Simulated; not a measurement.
Single-point calculation, with input and output: C

C (10 atoms in the cell), computed with DFT PBE, scalar-relativistic, plane waves, PAW, PAW set soft_1, no spin polarisation.

The structure derives from an entry of the Crystallography Open Database. Figures and captions count atoms from 1; the log counts them from 0 in places.

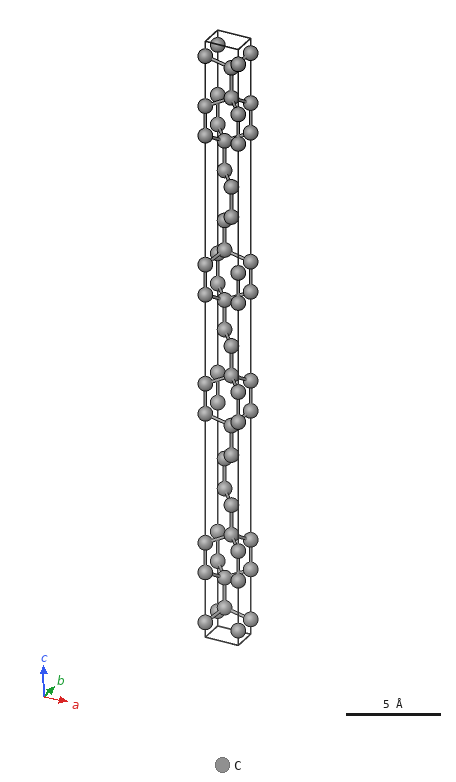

Fig. 1: The structure as given in the input (ball-and-stick view of the cell 3 times as large as that of the calculation, set on its symmetry axes, seen slightly off an axis).

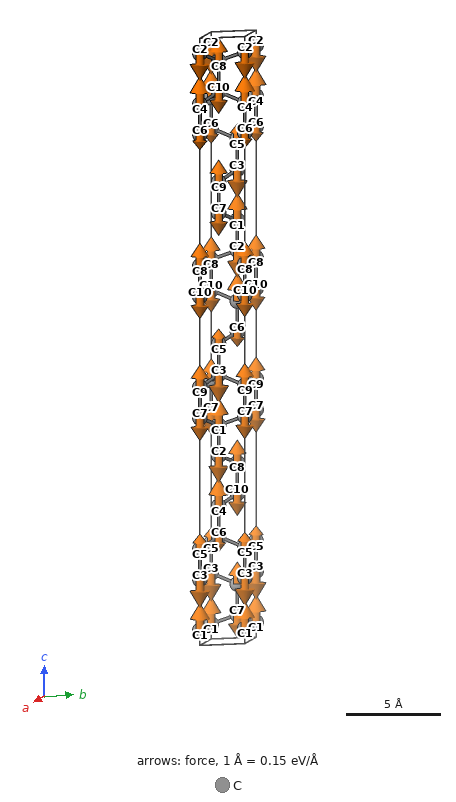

Fig. 2: Forces on the atoms as orange arrows (ball-and-stick view of the cell 3 times as large as that of the calculation, set on its symmetry axes, seen slightly off an axis; atoms are numbered from 1 in the order of the input). The largest act on C3, C4 (0.23 eV/Å); C1, C2 (0.23 eV/Å); C7, C8 (0.19 eV/Å); C9, C10 (0.18 eV/Å), among others. The geometry is not a stationary point of this energy.

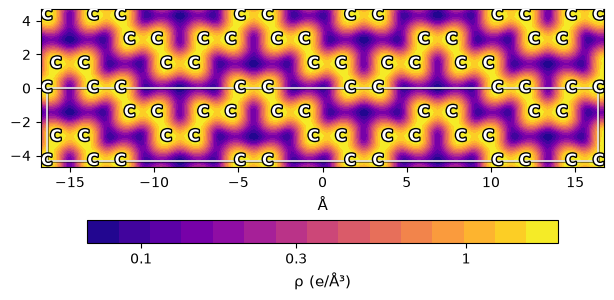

Fig. 3: Valence charge density (pseudo) on the (110) plane of the conventional cell. The section cuts through C sites. C–C (1.54 Å): the density is about 1.6 e/Å³ at the midpoint. C–C (1.63 Å): ρ at the midpoint is about 1.4 e/Å³. Away from the nuclei the density in this plane falls to 0.07 e/Å³ at its lowest. The fields are those of the smooth PAW valence density.

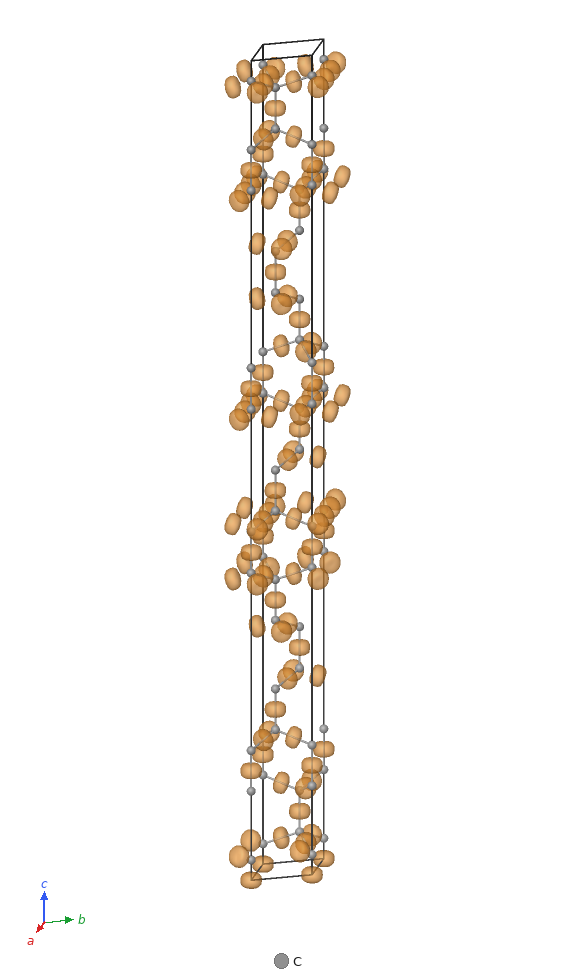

Fig. 4: Isosurface of the ELF at 0.8 (orange), seen slightly off an axis. Core shells and regions of very low density are left out. Sticks mark near contacts. The outline is the cell set on symmetry axes. The ELF exceeds this value in 60 regions between bonded C–C atoms (shared pairs), counted in one cell of 30 atoms.  Values along the shortest contacts: C–C (1.63 Å): the ELF peaks at about 0.95 between the atoms, which marks a shared electron pair.

The input and output of the run follow.

### Input file
```yaml
crystal:
  lattice:
    - [1.2472, 0.7200712557, 10.9199333333]
    - [-1.2472, 0.7200712557, 10.9199333333]
    - [0.0, -1.4401425115, 10.9199333333]
  atoms:
    - { symbol: C, position: [0.0248257, 0.0248257, 0.0248257] }
    - { symbol: C, position: [0.9751743, 0.9751743, 0.9751743] }
    - { symbol: C, position: [0.108681065, 0.108681065, 0.108681065] }
    - { symbol: C, position: [0.891318935, 0.891318935, 0.891318935] }
    - { symbol: C, position: [0.1583663742, 0.1583663742, 0.1583663742] }
    - { symbol: C, position: [0.8416336258, 0.8416336258, 0.8416336258] }
    - { symbol: C, position: [0.3748589682, 0.3748589682, 0.3748589682] }
    - { symbol: C, position: [0.6251410318, 0.6251410318, 0.6251410318] }
    - { symbol: C, position: [0.4253192967, 0.4253192967, 0.4253192967] }
    - { symbol: C, position: [0.5746807033, 0.5746807033, 0.5746807033] }
basis:
  ecutwfc: 520.0
kpoints:
  mp_grid: { grid: [12, 12, 12] }
hamiltonian:
  xc: pbe
  pseudopotentials: { kind: paw, paw: { folder: soft_1 } }
scf:
  occupations: { method: gaussian, width: 0.05 }
output:
  forces: true
  stress: true
  eigenvalues: true
  write_density: true
  write_potential: true
  elf: true
  volumetric_format: npy
```

Command:
```bash
dft run input.yaml --threads 2 --pin off --max-ram 4096MiB --backend cpu --events-out ev --progress --plain --runs-dir out
```

### Log
```
basis.fft_grid_basis auto: the FFT boxes are laid along the combinations [[1, -1, 0], [0, 1, 0], [0, -1, 1]] of the cell's own vectors, 2.494, 11.014 and 2.494 Å long. The dense box has 20×90×20 points. Along the cell's own vectors, as sized, it would have 90×90×90, 20.25 times as many. Of the 12 symmetry operations that the crystal satisfies within crystal.symmetry.tolerance (time reversal apart; of a slab, those that keep its plane) the dense box along the cell's own vectors carries 12, and the one as laid loses 8 of those. basis.fft_grid_basis: typed keeps the cell's own vectors: state it where this run's energies or levels are differenced outside the engine with another run's, or held beside a run that keeps those vectors. Those combinations have planes normal to reciprocal vector 3, as the cell's own vectors have. Each planar average written beside output.write_density, output.write_potential has a row for each plane of the box: 20. The volumetric files lie along those combinations, not along the cell's own vectors: a cube or XSF file states them, and fields.json those of NumPy files.
Engine: dft, aarch64-unknown-linux-gnu
Pseudopotentials: kind: paw
Pseudopotential: C, paw, valence charge 4, recommended cutoff 420 eV (normal), [file]
Functional definition: PBE
  parameter kappa = 0.804
  parameter beta = 0.06672455060314922
  exchange = pbe_x(kappa = kappa, mu = beta*pi^2/3)
  correlation = pbe_c(beta = beta)
Crystal: 10 atoms, lattice volume = 58.841 Å³
Basis set: ecut = 520 eV, 1595 PW (Γ), FFT grids on a1−a2, a2, −a2+a3, exchange–correlation on 40×180×40 points (8 copies of the dense FFT grid, shifted against one another)
Bands: 30, of which v1, the nominal top of the filled ones, is band 20 counted from 1 (19 counted from 0)
Symmetry: 12 space group operations
Space group: R-3m (ITA 166), of the structure as read, at distance tolerance 3.9e-5 Å
k-points: 189 of 1728
Non-local potential: C, projectors of the file, l = 0: 2, l = 1: 2, l = 2: 1
PAW form: soft (Blöchl's): semilocal exchange-correlation on the pseudo side does not see the compensation charge
PAW one-centre angular grid: C, 110 points (default); XC on 64 Gauss nodes
Initial density: superposition of atomic densities (chi_scale 0.1, normalization cell)
Initial wavefunctions: pseudopotential atomic-orbital guess
Functional: x = pbe(κ = 0.804, μ = 0.2195149727645171), c = pbe(β = 0.06672455060314922)
SCF iter   1: F=—  HF=-2509.998252 eV  |F-HF|=—  |Δ(HF+E_count)|=         —  Δρ=1.31e-1  dr2=7.23e0  ethr=3.10e-3  ⟨swp⟩=6.2  Hψ=25566  notcnv=0  defer=26
preconditioner: auto → none  [insulator: Δε(μ)=4.292 eV  Ē_g=16.661 eV  σ=0.050 eV  W_gap=1.00  n_scr=8 (ndim 8)  ℏωp=30.6 eV  f_vac=0.000  D(μ)=0.00/eV (n_scr^D=0)  ε∞_Penn≈4.4]
SCF iter   2: F=—  HF=-2507.722997 eV  |F-HF|=—  |Δ(HF+E_count)|=    2.28e0  Δρ=5.50e-2  dr2=1.15e0  ethr=3.10e-3  ⟨swp⟩=2.7  Hψ=12625  notcnv=0  defer=709
SCF iter   3: F=—  HF=-2507.439141 eV  |F-HF|=—  |Δ(HF+E_count)|=   2.84e-1  Δρ=4.91e-3  dr2=5.08e-3  ethr=2.86e-3  ⟨swp⟩=3.0  Hψ=9850  notcnv=0  defer=709
SCF iter   4: F=—  HF=-2507.441696 eV  |F-HF|=—  |Δ(HF+E_count)|=   2.55e-3  Δρ=4.88e-4  dr2=2.90e-4  ethr=1.27e-5  ⟨swp⟩=2.7  Hψ=9102  notcnv=0  defer=709
SCF iter   5: F=—  HF=-2507.441631 eV  |F-HF|=—  |Δ(HF+E_count)|=   6.47e-5  Δρ=1.75e-4  dr2=1.14e-5  ethr=7.25e-7  ⟨swp⟩=2.0  Hψ=7415  notcnv=0  defer=709
SCF iter   6: F=—  HF=-2507.441610 eV  |F-HF|=—  |Δ(HF+E_count)|=   2.06e-5  Δρ=4.68e-5  dr2=4.11e-7  ethr=2.86e-8  ⟨swp⟩=2.3  Hψ=9072  notcnv=0  defer=709
SCF iter   7: F=-2507.441611 eV  HF=-2507.441611 eV  |F-HF|=1.10e-8  |Δ(HF+E_count)|=   8.23e-7  Δρ=6.55e-6  dr2=2.73e-8  ethr=2.50e-10  ⟨swp⟩=16.1  Hψ=43238  notcnv=0
SCF 1 converged in 7 iterations: F = -2507.441611 eV  dr2 = 2.73e-8
  greatest PAW one-centre occupation: 0.643 electrons in one spin orbital (limit 2), on the C atom at site 5 (counted from 0), in its partial waves of l = 0
SCF converged after 7 iterations
Free energy (F): -2507.441611 eV
Harris-Foulkes:  -2507.441611 eV  (|F-HF|=1.10e-8)
Internal energy: -2507.441611 eV  (E = F + TS)
E sigma→0 (E₀):  -2507.441611 eV
Fermi energy:    14.723144 eV
--- Per-component energies (eV) ---
  E_band       = 157.117253
  E_kinetic    = 886.900022
  E_local      = -571.436908  (includes V_loc(G=0)·N_el)
  E_nonlocal   = 228.557128
  E_hartree    = 136.977236
  E_xc         = -473.978422
  E_vxc        = -585.131922  (∫ρ·V_xc dr)
  E_paw        = -998.652822  (= ΣΔE_a)
  E_vpaw       = -75.725196  (= ΣTr[D̂ρ^β])
  E_aug_tail   = 0.000016  (compensation charges beyond the density's cutoff)
  E_ewald      = -1715.807861
  E_smearing   = -0.000000  (= −TS)
  E_closure    = 0.000000  (closes the sum)
  Σ components = -2507.441611   (vs F -2507.441611, Δ=0.00e0)
--- Forces (eV/Å), atoms counted from 1 ---
  atom   1  C      0.00000000    -0.00000000     0.22619583
  atom   2  C     -0.00000000     0.00000000    -0.22619583
  atom   3  C      0.00000000     0.00000000    -0.23470464
  atom   4  C      0.00000000    -0.00000000     0.23470464
  atom   5  C      0.00000000    -0.00000000     0.12844870
  atom   6  C      0.00000000     0.00000000    -0.12844870
  atom   7  C      0.00000000     0.00000000    -0.19054938
  atom   8  C      0.00000000    -0.00000000     0.19054938
  atom   9  C      0.00000000    -0.00000000     0.18461588
  atom  10  C      0.00000000     0.00000000    -0.18461588
  max |Σ_I F_I| component: 2.78e-17 eV/Å
--- Stress (GPa, compression-positive) ---
       10.543591       0.000000       0.000000
        0.000000      10.543591       0.000000
        0.000000       0.000000     -54.355044
  P = ⅓ Tr σ = -11.0893 GPa (-110.893 kbar)
--- Band table (eV; the first three rows and the last of 189) ---
  k-point 0: bands = ["-8.3417", "-7.4162", "-7.3359", "-4.7155", "-4.7034", "1.2272", "1.2641", "7.1890", "7.2512", "10.6837", "10.6837", "10.6894", "10.6894", "11.7747", "11.7747", "11.8369", "11.8369", "12.5061", "12.8016", "12.8016", "16.6442", "18.7071", "18.7071", "19.8634", "19.8634", "20.1531", "20.1531", "20.3117", "20.4402", "21.4198"]
  k-point 1: bands = ["-8.1660", "-7.2684", "-7.1360", "-4.6300", "-4.4597", "1.2686", "1.5353", "7.1245", "7.4878", "9.7672", "9.9092", "10.2831", "10.3514", "10.8493", "11.1640", "11.4192", "11.5605", "12.0312", "12.3260", "12.5075", "16.9461", "18.7371", "19.1074", "19.5910", "20.0589", "20.3247", "20.5986", "20.6602", "20.9467", "21.3912"]
  k-point 2: bands = ["-7.6406", "-6.7946", "-6.5708", "-4.2205", "-3.8869", "1.6020", "2.1139", "7.1661", "7.6910", "7.8365", "8.0205", "8.8478", "9.4382", "9.4444", "9.5350", "10.2684", "10.6414", "10.8371", "11.7969", "11.8220", "17.5170", "18.3774", "19.0410", "19.9127", "20.0143", "20.7891", "21.2832", "21.4218", "21.6855", "21.7300"]
  k-point 188: bands = ["-8.1197", "-8.0774", "-6.2367", "-6.1751", "-3.6712", "-0.2264", "3.9767", "4.0616", "10.4794", "10.4822", "10.5278", "10.5278", "11.1302", "11.1302", "11.1496", "11.1496", "12.4649", "12.4649", "12.5064", "12.5064", "18.2943", "18.3003", "19.0779", "19.0779", "19.1449", "19.1449", "20.7104", "20.7104", "21.1224", "21.1224"]
```

### Summary

| quantity | value |
| --- | --- |
| outcome | converged |
| space group (tolerance 0.01 Å) | R-3m (166) |
| electrons treated | 40 |
| free energy | −2507.4416 eV |
| Fermi energy | 14.723 eV |
| gap on the k-point mesh | 3.84 eV |
| pressure | −11.09 GPa |
| largest force (length of the vector) | 0.235 eV/Å |
| hardware | 2 threads of Arm Neoverse N1, 98 GiB of memory available, shared host |
| wall time | 34 s (CPU time 68 s) |
| peak memory | 0.56 GiB |
